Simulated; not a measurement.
**TiO: single-point calculation**

The run: single-point calculation of TiO (P-62m, 6 atoms in the cell). Method and program: DFT, PBE, plane waves, PAW, PAW set soft_1, Ueff = 20 eV on Ti d, no spin polarisation.

The structure derives from a Materials Project entry. Some settings of this run were made unusual or wrong on purpose. Figures and captions count atoms from 1; the log counts them from 0 in places.

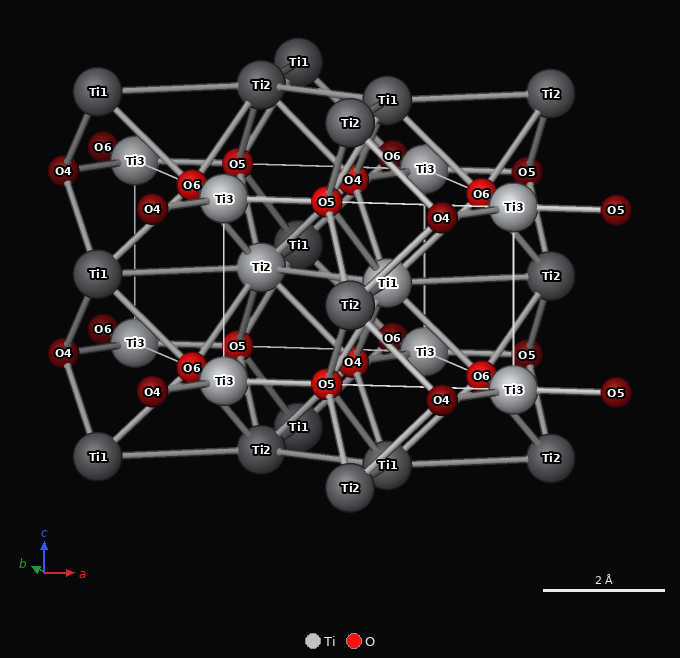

Fig. 1: The input geometry (ball-and-stick view of the cell of the calculation, seen slightly off an axis; neighbours outside the cell are drawn fainter; atoms are numbered from 1 in the order of the input).

### Input file
```yaml
crystal:
  lattice:
    - [4.936142053, 0.0, 0.0]
    - [-2.4680710265, 4.2748244146, 0.0]
    - [0.0, 0.0, 3.0633697581]
  atoms:
    - { symbol: Ti, position: [0.6666666667, 0.3333333333, 0.5] }
    - { symbol: Ti, position: [0.3333333333, 0.6666666667, 0.5] }
    - { symbol: Ti, position: [0.0, 0.0, 0.0] }
    - { symbol: O, position: [0.6445050881, 0.6445050881, 0.0] }
    - { symbol: O, position: [0.3554949119, 0.0, 0.0] }
    - { symbol: O, position: [0.0, 0.3554949119, 0.0] }
basis:
  ecutwfc: 520.0
kpoints:
  mp_grid: { grid: [9, 9, 14] }
hamiltonian:
  xc: pbe
  pseudopotentials: { kind: paw, paw: { folder: soft_1 } }
  hubbard: { sites: [{ species: Ti, l: d, u_eff: 20.0 }] }
scf:
  occupations: { method: gaussian, width: 0.15 }
  max_iter: 60
output:
  forces: true
  eigenvalues: true
  stress: true
```

Machine: 4 threads of Arm Neoverse V1, 24 GiB of memory available, shared host.

Run as:
```bash
dft run input.yaml --threads 4 --pin off --max-ram 8192MiB --backend cpu --events-out ev --progress --plain --runs-dir out
```

### What the program printed
```
Ti: projections on atomic orbitals take those of the free atom [Ne] 3s2 3p6 3d2 4s2, of charge +0.00 (hamiltonian.pseudopotentials.projection_atoms); the dataset's partial waves leave at most 4.5e-7 of an orbital's norm unspanned inside its sphere
O: projections on atomic orbitals take those of the free atom [He] 2s2 2p4, of charge +0.00 (hamiltonian.pseudopotentials.projection_atoms); the dataset's partial waves leave at most 1.9e-8 of an orbital's norm unspanned inside its sphere
Engine: dft, aarch64-unknown-linux-gnu
Pseudopotentials: kind: paw
Pseudopotential: Ti, paw, valence charge 12, recommended cutoff 420 eV (normal), [file]
Pseudopotential: O, paw, valence charge 6, recommended cutoff 420 eV (normal), [file]
Functional definition: PBE
  parameter kappa = 0.804
  parameter beta = 0.06672455060314922
  exchange = pbe_x(kappa = kappa, mu = beta*pi^2/3)
  correlation = pbe_c(beta = beta)
Crystal: 6 atoms, lattice volume = 64.641 Å³
Basis set: ecut = 520 eV, 1757 PW (Γ), exchange–correlation on 80×80×48 points (8 copies of the dense FFT grid, shifted against one another)
Bands: 33, of which v1, the nominal top of the filled ones, is band 27 counted from 1 (26 counted from 0)
Symmetry: 12 space group operations
Space group: P-62m (ITA 189), of the structure as read, at distance tolerance 4.0e-5 Å
k-points: 96 of 1134 (time reversal used)
Non-local potential: Ti, projectors of the file, l = 0: 3, l = 1: 2, l = 2: 3, l = 3: 1
Non-local potential: O, projectors of the file, l = 0: 2, l = 1: 2, l = 2: 1
PAW form: soft (Blöchl's): semilocal exchange-correlation on the pseudo side does not see the compensation charge
PAW one-centre angular grid: Ti, 590 points (default); XC on 64 Gauss nodes
PAW one-centre angular grid: O, 110 points (default); XC on 64 Gauss nodes
Initial density: superposition of atomic densities (chi_scale 0.1, normalization cell, long waves of neutral atoms under a Hubbard term (reshape's long-wave potential 0.01 eV rms, cloud 2.26 Å wide))
Initial wavefunctions: pseudopotential atomic-orbital guess
Functional: x = pbe(κ = 0.804, μ = 0.2195149727645171), c = pbe(β = 0.06672455060314922)
SCF iter   1: F=—  HF=-9153.708401 eV  |F-HF|=—  |Δ(HF+E_count)|=         —  Δρ=1.24e-1  dr2=1.15e1  ethr=3.10e-3  ⟨swp⟩=5.9  Hψ=11674  notcnv=0
preconditioner: auto → Resta (q_TF=auto, 2.648 Å⁻¹)  ε∞=5.0  [insulator: Δε(μ)=0.232 eV  Ē_g=12.680 eV  σ=0.150 eV  W_gap=0.72  n_scr=26 (ndim 8)  ℏωp=25.3 eV  f_vac=0.000  D(μ)=0.04/eV (n_scr^D=0)  ε∞_Penn≈5.0]
SCF iter   2: F=—  HF=-9152.689777 eV  |F-HF|=—  |Δ(HF+E_count)|=    1.02e0  Δρ=5.75e-2  dr2=1.47e0  ethr=3.10e-3  ⟨swp⟩=4.4  Hψ=9049  notcnv=0  defer=102
preconditioner: auto → Kerker (q_TF=auto, 2.648 Å⁻¹)  [metal: Δε(μ)=0.015 eV  Ē_g=10.982 eV  σ=0.150 eV  W_gap=0.06  n_scr=26 (ndim 8)  ℏωp=25.3 eV  f_vac=0.000  D(μ)=2.84/eV (n_scr^D=26)]
SCF iter   3: F=—  HF=-9154.103423 eV  |F-HF|=—  |Δ(HF+E_count)|=    1.41e0  Δρ=4.20e-2  dr2=1.25e0  ethr=2.73e-3  ⟨swp⟩=3.8  Hψ=5676  notcnv=0  defer=106
SCF iter   4: F=—  HF=-9156.734553 eV  |F-HF|=—  |Δ(HF+E_count)|=    2.63e0  Δρ=5.47e-2  dr2=1.09e0  ethr=2.31e-3  ⟨swp⟩=5.8  Hψ=8712  notcnv=0  defer=107
SCF iter   5: F=—  HF=-9163.022189 eV  |F-HF|=—  |Δ(HF+E_count)|=    6.29e0  Δρ=8.97e-2  dr2=3.57e0  ethr=2.02e-3  ⟨swp⟩=5.4  Hψ=6854  notcnv=0  defer=64
SCF iter   6: F=—  HF=-9166.075869 eV  |F-HF|=—  |Δ(HF+E_count)|=    3.05e0  Δρ=8.05e-2  dr2=2.79e0  ethr=2.02e-3  ⟨swp⟩=5.0  Hψ=8461  notcnv=0  defer=102
SCF iter   7: F=—  HF=-9167.185064 eV  |F-HF|=—  |Δ(HF+E_count)|=    1.11e0  Δρ=6.89e-2  dr2=1.72e0  ethr=2.02e-3  ⟨swp⟩=4.3  Hψ=7972  notcnv=0  defer=107
SCF iter   8: F=—  HF=-9170.330171 eV  |F-HF|=—  |Δ(HF+E_count)|=    3.15e0  Δρ=6.55e-2  dr2=2.60e0  ethr=2.02e-3  ⟨swp⟩=5.6  Hψ=8788  notcnv=0  defer=133
SCF iter   9: F=—  HF=-9171.817881 eV  |F-HF|=—  |Δ(HF+E_count)|=    1.49e0  Δρ=9.20e-2  dr2=6.97e0  ethr=2.02e-3  ⟨swp⟩=6.6  Hψ=9155  notcnv=0  defer=135
SCF iter  10: F=—  HF=-9168.439141 eV  |F-HF|=—  |Δ(HF+E_count)|=    3.38e0  Δρ=7.36e-2  dr2=2.82e0  ethr=2.02e-3  ⟨swp⟩=5.9  Hψ=11777  notcnv=0  defer=134
SCF iter  11: F=—  HF=-9170.940523 eV  |F-HF|=—  |Δ(HF+E_count)|=    2.50e0  Δρ=6.01e-2  dr2=1.98e0  ethr=2.02e-3  ⟨swp⟩=4.6  Hψ=5169  notcnv=0  defer=117
SCF iter  12: F=—  HF=-9175.273923 eV  |F-HF|=—  |Δ(HF+E_count)|=    4.33e0  Δρ=9.38e-3  dr2=6.66e-2  ethr=2.02e-3  ⟨swp⟩=6.2  Hψ=9083  notcnv=0  defer=131
SCF iter  13: F=—  HF=-9175.303513 eV  |F-HF|=—  |Δ(HF+E_count)|=   2.96e-2  Δρ=2.92e-3  dr2=1.08e-2  ethr=1.23e-4  ⟨swp⟩=4.2  Hψ=7829  notcnv=0  defer=132
SCF iter  14: F=—  HF=-9175.302488 eV  |F-HF|=—  |Δ(HF+E_count)|=   1.02e-3  Δρ=1.36e-3  dr2=2.79e-3  ethr=1.99e-5  ⟨swp⟩=2.2  Hψ=5610  notcnv=0  defer=130
SCF iter  15: F=—  HF=-9175.301585 eV  |F-HF|=—  |Δ(HF+E_count)|=   9.03e-4  Δρ=5.67e-4  dr2=2.30e-4  ethr=5.17e-6  ⟨swp⟩=2.6  Hψ=4716  notcnv=0  defer=130
SCF iter  16: F=—  HF=-9175.301611 eV  |F-HF|=—  |Δ(HF+E_count)|=   2.59e-5  Δρ=1.99e-4  dr2=1.54e-5  ethr=4.25e-7  ⟨swp⟩=2.5  Hψ=5537  notcnv=0  defer=130
SCF iter  17: F=—  HF=-9175.301670 eV  |F-HF|=—  |Δ(HF+E_count)|=   5.93e-5  Δρ=4.20e-5  dr2=1.10e-6  ethr=2.85e-8  ⟨swp⟩=2.8  Hψ=5855  notcnv=0  defer=130
SCF iter  18: F=—  HF=-9175.301670 eV  |F-HF|=—  |Δ(HF+E_count)|=   6.30e-8  Δρ=1.41e-5  dr2=1.53e-7  ethr=2.05e-9  ⟨swp⟩=2.3  Hψ=4639  notcnv=0  defer=130
SCF iter  19: F=-9175.301670 eV  HF=-9175.301670 eV  |F-HF|=1.03e-8  |Δ(HF+E_count)|=   2.15e-8  Δρ=5.00e-6  dr2=1.49e-8  ethr=1.85e-10  ⟨swp⟩=20.7  Hψ=21436  notcnv=0
SCF 1 converged in 19 iterations: F = -9175.301670 eV  dr2 = 1.49e-8
  greatest PAW one-centre occupation: 1.002 electrons in one spin orbital (limit 2), on the Ti atom at site 2 (counted from 0), in its partial waves of l = 1
```

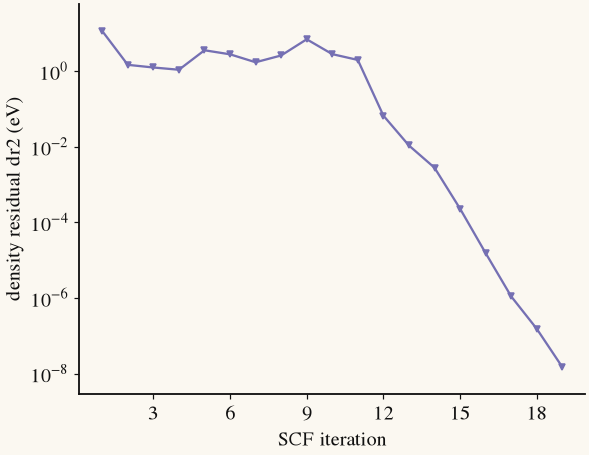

Fig. 2: Convergence of the self-consistent field: density residual dr2 against the SCF iteration. The residual falls unevenly and jumps up by a factor of two or more 2 times on the way down.

```
SCF converged after 19 iterations
Free energy (F): -9175.301670 eV
Harris-Foulkes:  -9175.301670 eV  (|F-HF|=1.03e-8)
Internal energy: -9175.301670 eV  (E = F + TS)
E sigma→0 (E₀):  -9175.301670 eV
Fermi energy:    15.213119 eV
--- Per-component energies (eV) ---
  E_band       = -375.959717
  E_kinetic    = 1388.061042
  E_local      = -3389.266272  (includes V_loc(G=0)·N_el)
  E_nonlocal   = 358.521355
  E_hartree    = 1345.688864
  E_xc         = -569.489208
  E_vxc        = -718.589723  (∫ρ·V_xc dr)
  E_hubbard    = 13.211886  (on-site DFT+U / exact-exchange correction)
  E_vhub       = -43.583414  (the Hubbard potential's part of the band-sum identity)
  E_paw        = -3625.134042  (= ΣΔE_a)
  E_vpaw       = -662.484268  (= ΣTr[D̂ρ^β])
  E_aug_tail   = 0.000590  (compensation charges beyond the density's cutoff)
  E_ewald      = -4696.895884
  E_smearing   = -0.000000  (= −TS)
  E_closure    = 0.000000  (closes the sum)
  Σ components = -9175.301670   (vs F -9175.301670, Δ=0.00e0)
--- Forces (eV/Å), atoms counted from 1 ---
  atom   1  Ti     0.00000000    -0.00000000     0.00000000
  atom   2  Ti     0.00000000     0.00000000     0.00000000
  atom   3  Ti     0.00000000     0.00000000     0.00000000
  atom   4  O     -3.73637026    -6.47158313     0.00000000
  atom   5  O      7.47274053     0.00000000     0.00000000
  atom   6  O     -3.73637026     6.47158313     0.00000000
  max |Σ_I F_I| component: 2.66e-15 eV/Å
--- Stress (GPa, compression-positive) ---
      121.209525       0.000000       0.000000
        0.000000     121.209525       0.000000
        0.000000       0.000000      31.957942
  P = ⅓ Tr σ = 91.4590 GPa (914.590 kbar)
--- Band table (eV; the first three rows and the last of 96) ---
  k-point 0: bands = ["-42.8107", "-42.7358", "-41.3236", "-19.9076", "-19.9076", "-19.6183", "-19.6183", "-18.4776", "-18.4776", "-17.5637", "-17.4664", "-16.6177", "-5.3027", "-2.6991", "-2.6991", "4.0931", "4.4556", "6.4414", "10.0125", "10.0125", "11.0081", "11.2564", "11.2564", "11.3497", "11.9056", "11.9056", "12.0957", "16.5981", "21.6862", "21.6862", "23.4874", "23.4874", "24.0485"]
  k-point 1: bands = ["-42.8114", "-42.7317", "-41.3206", "-19.9061", "-19.9061", "-19.6162", "-19.6162", "-18.4775", "-18.4775", "-17.5862", "-17.4815", "-16.6342", "-5.2674", "-2.6878", "-2.6878", "4.1249", "4.5836", "6.5322", "10.0410", "10.0410", "10.8978", "11.1755", "11.1755", "11.4307", "11.9090", "11.9090", "12.0633", "16.7447", "21.6453", "21.6453", "23.6164", "23.6164", "23.9793"]
  k-point 2: bands = ["-42.8155", "-42.7211", "-41.3137", "-19.9020", "-19.9020", "-19.6103", "-19.6103", "-18.4772", "-18.4772", "-17.6470", "-17.5221", "-16.6787", "-5.1710", "-2.6572", "-2.6572", "4.2030", "4.9583", "6.7925", "10.1190", "10.1190", "10.7146", "10.9589", "10.9589", "11.5835", "11.9182", "11.9182", "11.9600", "17.1433", "21.5037", "21.5038", "23.8693", "23.8693", "23.9739"]
  k-point 95: bands = ["-42.7465", "-42.7465", "-41.2836", "-19.9400", "-19.7544", "-19.7544", "-19.5581", "-18.4981", "-18.4981", "-17.7550", "-17.7550", "-16.8496", "-3.7040", "-2.8153", "-2.8153", "6.5316", "6.5316", "8.1180", "9.2354", "9.8846", "9.8846", "10.0832", "10.0832", "11.8266", "12.0709", "12.0709", "13.5934", "18.1626", "20.4504", "20.4504", "23.1795", "24.2206", "24.2206"]
Occupation matrices written to [file]
```

### Outcome

```csv
quantity,value
outcome,converged
space group (tolerance 0.01 Å),P-62m (189)
electrons treated,54
free energy,−9175.3017 eV
Fermi energy,15.213 eV
gap on the k-point mesh,2.79 eV
pressure,91.46 GPa
largest force (length of the vector),7.473 eV/Å
wall time,21 s (CPU time 83 s)
peak memory,0.65 GiB
```

### What went wrong

A setting was made wrong on purpose: an enormous or negative U (`hamiltonian.hubbard`). Such a U drives the occupations to unphysical values. The program still converged, but the numbers can't be taken as results for the intended system.
